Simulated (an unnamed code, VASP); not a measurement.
# YSi2Ni2: VASP beside the unnamed code

Wanted: the spread between two codes on one cell, functional and k mesh. The cell comes out of the VASP series on this material, whose earlier steps may have relaxed, scaled or displaced it; both programs get it as it stands.

Program: the unnamed code. Level of theory: plane waves, with VASP 6.6.1 beside it; relaxation of cell and atoms at PBEsol. Results are calculated unless marked as measured.

## Step 1: The structure

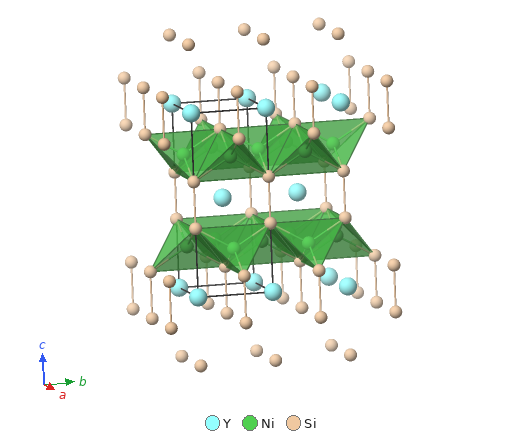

The cell as given, slightly off an axis (yttrium teal, nickel green, silicon light orange). 1×2×1 cells are drawn. This picture shows the conventional cell, with its axes. Some periodic images of atoms are drawn too.

As a file:

```cif
data_structure
_symmetry_space_group_name_H-M 'I4/mmm'
_symmetry_Int_Tables_number 139
_cell_length_a 3.9256
_cell_length_b 3.9256
_cell_length_c 9.4468
_cell_angle_alpha 90.000
_cell_angle_beta 90.000
_cell_angle_gamma 90.000
_cell_volume 145.58
loop_
_atom_site_label
_atom_site_type_symbol
_atom_site_symmetry_multiplicity
_atom_site_Wyckoff_symbol
_atom_site_fract_x
_atom_site_fract_y
_atom_site_fract_z
_atom_site_occupancy
Y1 Y 2 a 0.00000 0.00000 0.00000 1
Ni1 Ni 4 d 0.50000 0.00000 0.25000 1
Si1 Si 4 e 0.50000 0.50000 0.12739 1
```

## Step 2: VASP: relaxation of cell and atoms, PBEsol

The relaxed volume is the usual yardstick between codes: its relative difference is about their pressure difference at one cell divided by the bulk modulus.

Lines of VASP's logs that name or quote its potential files are left out.

File INCAR:

```
SYSTEM = YSi2Ni2
PREC = Accurate
ENCUT = 450
EDIFF = 1E-06
NELM = 100
ISMEAR = 1
SIGMA = 0.15
LREAL = .FALSE.
ALGO = Normal
GGA = PS
NBANDS = 30
ISPIN = 2
MAGMOM = 0 1 1 0 0
LASPH = .TRUE.
LMAXMIX = 4
LORBIT = 11
LWAVE = .FALSE.
LCHARG = .FALSE.
KPAR = 8
IBRION = 2
NSW = 50
ISIF = 3
EDIFFG = -0.006
```

File POSCAR:

```
YSi2Ni2
1.0
   -1.9627919487      1.9627919487      4.7234243003
    1.9627919487     -1.9627919487      4.7234243003
    1.9627919487      1.9627919487     -4.7234243003
Y Ni Si
1 2 2
Direct
    0.0000000000      0.0000000000      0.0000000000
    0.2500000000      0.7500000000      0.5000000000
    0.7500000000      0.2500000000      0.5000000000
    0.6273899107      0.6273899107      0.0000000000
    0.3726100893      0.3726100893      0.0000000000
```

File KPOINTS:

```
Automatic mesh
0
Gamma
10 10 10
0 0 0
```

Potentials, in the order of the species: Y_sv, Ni and Si (PBE family, release 64).

Run with:

```bash
$ mpirun -np 8 vasp_std
```

Numbers of over 12 decimals in the logs are rounded to 6 here.

Output:

```text
[banner, memory and clock lines left out]
running    8 mpi-ranks, on    1 nodes
 distrk:  each k-point on    1 cores,    8 groups
 distr:  one band on    1 cores,    1 groups

 POSCAR found type information on POSCAR Y NiSi
 POSCAR found :  3 types and       5 ions
|                                                                             |
|           W    W    AA    RRRRR   N    N  II  N    N   GGGG   !!!           |
|           W    W   A  A   R    R  NN   N  II  NN   N  G    G  !!!           |
|           W    W  A    A  R    R  N N  N  II  N N  N  G       !!!           |
|           W WW W  AAAAAA  RRRRR   N  N N  II  N  N N  G  GGG   !            |
|           WW  WW  A    A  R   R   N   NN  II  N   NN  G    G                |
|           W    W  A    A  R    R  N    N  II  N    N   GGGG   !!!           |
|                                                                             |
|     For optimal performance we recommend to set                             |
|       NCORE = 2 up to number-of-cores-per-socket                            |
|     NCORE specifies how many cores store one orbital (NPAR=cpu/NCORE).      |
|     This setting can greatly improve the performance of VASP for DFT.       |
|     The default, NCORE=1 might be grossly inefficient on modern             |
|     multi-core architectures or massively parallel machines. Do your        |
|     Unfortunately you need to use the default for GW and RPA                |
|     calculations (for HF NCORE is supported but not extensively tested      |
|     yet).                                                                   |
|                                                                             |

|                                                                             |
|               ----> ADVICE to this user running VASP <----                  |
|                                                                             |
|     You enforced a specific xc type in the INCAR file but a different       |
|     [... a line on the potential file left out ...]
|     I HOPE YOU KNOW WHAT YOU ARE DOING!                                     |
|                                                                             |

 LDA part: xc-table for (Slater+PW92), standard interpolation
 POSCAR, INCAR and KPOINTS ok, starting setup
 FFT: planning ... GRIDC
 FFT: planning ... GRID_SOFT
 FFT: planning ... GRID
 WAVECAR not read
 entering main loop
       N       E                     dE             d eps       ncg     rms          rms(c)
DAV:   1     0.221273642308E+03    0.22127E+03   -0.15808E+04 12240   0.128E+03
DAV:   2    -0.237470653680E+02   -0.24502E+03   -0.23380E+03 12570   0.309E+02
DAV:   3    -0.392303839994E+02   -0.15483E+02   -0.15008E+02 14812   0.831E+01
DAV:   4    -0.399076274802E+02   -0.67724E+00   -0.67237E+00 18354   0.147E+01
DAV:   5    -0.399200460855E+02   -0.12419E-01   -0.12413E-01 15202   0.188E+00    0.418E+01
DAV:   6    -0.491802483407E+02   -0.92602E+01   -0.88346E+01 14672   0.143E+02    0.371E+01
DAV:   7    -0.351220030725E+02    0.14058E+02   -0.36312E+01 15506   0.945E+01    0.162E+01
DAV:   8    -0.359436266038E+02   -0.82162E+00   -0.66404E+00 19456   0.258E+01    0.156E+01
DAV:   9    -0.351916328960E+02    0.75199E+00   -0.32672E+00 15594   0.252E+01    0.508E+00
DAV:  10    -0.352402568785E+02   -0.48624E-01   -0.17905E-01 17028   0.443E+00    0.277E+00
DAV:  11    -0.352272939559E+02    0.12963E-01   -0.40230E-02 16794   0.264E+00    0.125E+00
DAV:  12    -0.352272309756E+02    0.62980E-04   -0.55743E-03 16396   0.473E-01    0.626E-01
DAV:  13    -0.352258579055E+02    0.13731E-02   -0.14822E-03 18810   0.476E-01    0.243E-01
DAV:  14    -0.352257874276E+02    0.70478E-04   -0.40642E-04 18604   0.206E-01    0.124E-01
DAV:  15    -0.352257212996E+02    0.66128E-04   -0.12643E-04 17880   0.149E-01    0.409E-02
DAV:  16    -0.352257229182E+02   -0.16186E-05   -0.20039E-05 14168   0.256E-02    0.306E-02
DAV:  17    -0.352257194001E+02    0.35181E-05   -0.59956E-06 13834   0.347E-02    0.712E-03
DAV:  18    -0.352257195610E+02   -0.16094E-06   -0.12652E-06  8214   0.105E-02
   1 F= -.35225720E+02 E0= -.35225281E+02  d E =-.352257E+02  mag=     0.0001
[...]
2 F= -.35225643E+02 E0= -.35225197E+02  d E =0.761414E-04  mag=     0.0000
[...]
3 F= -.35225721E+02 E0= -.35225280E+02  d E =-.121265E-05  mag=    -0.0000
[...]
4 F= -.35225721E+02 E0= -.35225282E+02  d E =-.149860E-05  mag=    -0.0000
 curvature:  -0.01 expect dE=-0.159E-06 dE for cont linesearch -0.151E-06
 ZBRENT: interpolating
 opt :   0.0509  next Energy=   -35.225722 (dE=-0.203E-05)
 bond charge predicted
       N       E                     dE             d eps       ncg     rms          rms(c)
DAV:   1    -0.352257221009E+02   -0.82445E-06   -0.10207E-05 13858   0.382E-02    0.125E-02
DAV:   2    -0.352257260471E+02   -0.39462E-05   -0.30017E-05 14744   0.843E-02    0.211E-02
DAV:   3    -0.352257206344E+02    0.54127E-05   -0.14973E-05 14290   0.613E-02    0.226E-03
DAV:   4    -0.352257205876E+02    0.46807E-07   -0.40169E-07  6636   0.344E-03
   5 F= -.35225721E+02 E0= -.35225281E+02  d E =-.102657E-05  mag=     0.0000
 curvature:  -0.03 expect dE=-0.153E-07 dE for cont linesearch -0.195E-08
 trial: gam= 0.03358 g(F)=  0.223E-06 g(S)=  0.376E-06 ort =-0.278E-05 (trialstep = 0.810E+00)
 search vector abs. value=  0.526E-06
 reached required accuracy - stopping structural energy minimisation
```

OUTCAR, selected parts (step 2):

```text
ion  position               nearest neighbor table
   1  0.000  0.000  0.000-   4 3.03   4 3.03   5 3.03   4 3.03   5 3.03   5 3.03   4 3.03   5 3.03
                             2 3.07   3 3.07   3 3.07   2 3.07   3 3.07   2 3.07   2 3.07   3 3.07
   2  0.250  0.750  0.500-   5 2.28   4 2.28   5 2.28   4 2.28   3 2.78   3 2.78   3 2.78   3 2.78
                             1 3.07   1 3.07   1 3.07   1 3.07
   3  0.750  0.250  0.500-   5 2.28   4 2.28   5 2.28   4 2.28   2 2.78   2 2.78   2 2.78   2 2.78
                             1 3.07   1 3.07   1 3.07   1 3.07
   4  0.627  0.627  0.000-   2 2.28   3 2.28   2 2.28   3 2.28   5 2.41   1 3.03   1 3.03   1 3.03
                             1 3.03   1 3.52
   5  0.373  0.373  0.000-   2 2.28   3 2.28   2 2.28   3 2.28   4 2.41   1 3.03   1 3.03   1 3.03
                             1 3.03   1 3.52

  LATTYP: Found a body centered tetragonal cell.
 ALAT       =     3.9255838974
 C/A-ratio  =     2.4064824106

 Subroutine GETGRP returns: Found 16 space group operations
 (whereof 16 operations were pure point group operations)

The static configuration has the point symmetry D_4h.

 Found    102 irreducible k-points:

   k-points           NKPTS =    102   k-points in BZ     NKDIM =    102   number of bands    NBANDS=     30

   dimension x,y,z NGX =    40 NGY =   40 NGZ =   40
   dimension x,y,z NGXF=    80 NGYF=   80 NGZF=   80

   ENCUT  =  450.0 eV  33.07 Ry    5.75 a.u.   9.48  9.48  9.48*2*pi/ulx,y,z

   NELECT =      39.0000    total number of electrons

 k-points in reciprocal lattice and weights: Automatic mesh
   0.00000000  0.00000000  0.00000000       0.001
   0.10000000  0.00000000 -0.00000000       0.008
   0.20000000  0.00000000 -0.00000000       0.008
   0.30000000  0.00000000 -0.00000000       0.008
   0.40000000 -0.00000000  0.00000000       0.008
   0.50000000  0.00000000  0.00000000       0.004
   0.10000000  0.10000000 -0.00000000       0.008
   0.20000000  0.10000000  0.00000000       0.016
   0.30000000  0.10000000 -0.00000000       0.016
[...]
-0.40000000 -0.40000000  0.40000000       0.002
   0.50000000  0.50000000  0.50000000       0.001

 average (electrostatic) potential at core
       1 -31.7346       2 -83.2746       3 -83.2746       4 -80.6431       5 -80.6431

 E-fermi :   7.9610

 spin component 1
 k-point     1 :       0.0000    0.0000    0.0000
  band No.  band energies     occupation
    ...
     16       6.4852      1.00000
     17       6.6710      1.00000
     18       6.6710      1.00000
     19       7.1151      1.00000
     20       7.4311      1.00000
     21       9.8739     -0.00000
     22       9.8739     -0.00000
     23      11.0611      0.00000
     24      11.6055      0.00000
     25      12.6256      0.00000
    ...

 k-point     2 :       0.1000    0.0000   -0.0000
  band No.  band energies     occupation
    ...
     16       6.4439      1.00000
     17       6.5197      1.00000
     18       6.5800      1.00000
     19       7.3483      1.00000
     20       7.4041      1.00000
     21       9.4341     -0.00000
     22       9.8067     -0.00000
     23      11.6760      0.00000
     24      11.9738      0.00000
     25      12.3448      0.00000
    ...

 k-point     3 :       0.2000    0.0000   -0.0000
  band No.  band energies     occupation
    ...
     16       6.3195      1.00000
     17       6.3298      1.00000
     18       6.6129      1.00000
     19       7.4111      1.00000
     20       7.7549      1.03266
     21       8.9276     -0.00000
     22       9.9197     -0.00000
     23      11.6212      0.00000
     24      12.6877      0.00000
     25      12.9977      0.00000
    ...

 k-point     4 :       0.3000    0.0000   -0.0000
  band No.  band energies     occupation
    ...
     16       6.1371      1.00000
     17       6.2281      1.00000
     18       6.6519      1.00000
     19       7.7674      1.03484
     20       7.9281      0.68081
     21       8.9758     -0.00000
     22      10.4013     -0.00000
     23      11.0717      0.00000
     24      12.5307      0.00000
     25      12.7040      0.00000
    ...

 k-point     5 :       0.4000   -0.0000    0.0000
  band No.  band energies     occupation
    ...
     15       5.8713      1.00000
     16       5.9291      1.00000
     17       6.1865      1.00000
     18       6.5867      1.00000
     19       7.8045      1.02908
     20       8.5102     -0.00000
     21       9.6505     -0.00000
     22      10.3254     -0.00000
     23      11.2614      0.00000
     24      11.5636      0.00000
    ...

 k-point     6 :       0.5000    0.0000    0.0000
  band No.  band energies     occupation
    ...
     15       5.7848      1.00000
     16       5.8129      1.00000
     17       6.1734      1.00000
     18       6.5544      1.00000
     19       7.7410      1.02909
     20       9.3421     -0.00000
     21       9.5437     -0.00000
     22      10.5294     -0.00000
     23      10.5898     -0.00000
     24      11.8822      0.00000
    ...

  Total       -0.0002474     -0.0002474      0.0062366      0.0000000      0.0000000      0.0000000
  in kB       -0.0054471     -0.0054471      0.1372864      0.0000000      0.0000000      0.0000000
  external PRESSURE =       0.0421307 kB  Pullay stress =       0.0000000 kB

  energy-cutoff  :      450.00
  volume of cell :       72.78
      direct lattice vectors                 reciprocal lattice vectors
    -1.962733270  1.962733270  4.723297246     0.000000000  0.254746790  0.105858254
     1.962733270 -1.962733270  4.723297246     0.254746790  0.000000000  0.105858254
     1.962733270  1.962733270 -4.723297246     0.254746790  0.254746790  0.000000000

 POSITION                                       TOTAL-FORCE (eV/Angst)
 -----------------------------------------------------------------------------------
      0.00000      0.00000      0.00000        -0.000000     -0.000000     -0.000000
      1.96273      0.00000      2.36165        -0.000000     -0.000000     -0.000000
      0.00000      1.96273      2.36165        -0.000000     -0.000000     -0.000000
      0.00000      0.00000      5.92669        -0.000000     -0.000000     -0.001520
      0.00000      0.00000      3.51990         0.000000      0.000000      0.001520
 -----------------------------------------------------------------------------------
    total drift:                                0.000000     -0.000000     -0.000000

  FREE ENERGIE OF THE ION-ELECTRON SYSTEM (eV)
  ---------------------------------------------------
  free  energy   TOTEN  =       -35.2257205876 eV

  energy  without entropy=      -35.2244028994  energy(sigma->0) =      -35.22528136

 reached required accuracy - stopping structural energy minimisation

 total charge
# of ion       s       p       d       f       tot
--------------------------------------------------
    1        2.174   6.407   1.070   0.045   9.696
    2        0.508   0.592   8.443   0.000   9.544
    3        0.508   0.592   8.443   0.000   9.544
    4        0.752   0.937   0.000   0.000   1.690
    5        0.752   0.937   0.000   0.000   1.690
--------------------------------------------------
tot          4.695   9.467  17.957   0.045  32.163

 magnetization (x)
# of ion       s       p       d       f       tot
--------------------------------------------------
    1       -0.000   0.000  -0.000   0.000  -0.000
    2        0.000   0.000   0.000   0.000   0.000
    3        0.000   0.000   0.000   0.000   0.000
    4       -0.000   0.000   0.000   0.000  -0.000
    5       -0.000   0.000   0.000   0.000  -0.000
--------------------------------------------------
tot          0.000   0.000   0.000   0.000   0.000

[... 2 further parts left out ...]
```

The moments of the start collapse, so the state is non-magnetic; other starts or orders were not tried. The PAW data sets were made with PBE, which is usual practice but a small mismatch for other functionals. The run keeps the 16 symmetry operations of its start, so it cannot find a distortion of lower symmetry.

(Part 1 of 2 ends here.)

[Lines on the potential files, build, host, timing and source positions are cut from VASP's logs without a mark.]

[Logs are printed without paths, hosts, clocks, repeated set-up lines and the standing remarks that a program may print on its own settings, such as how far it seeks lower states.]

[Hosts, paths, dates, database ids (printed as entryN), source tags and the programs' standing remarks are cut or masked in the printed files.]
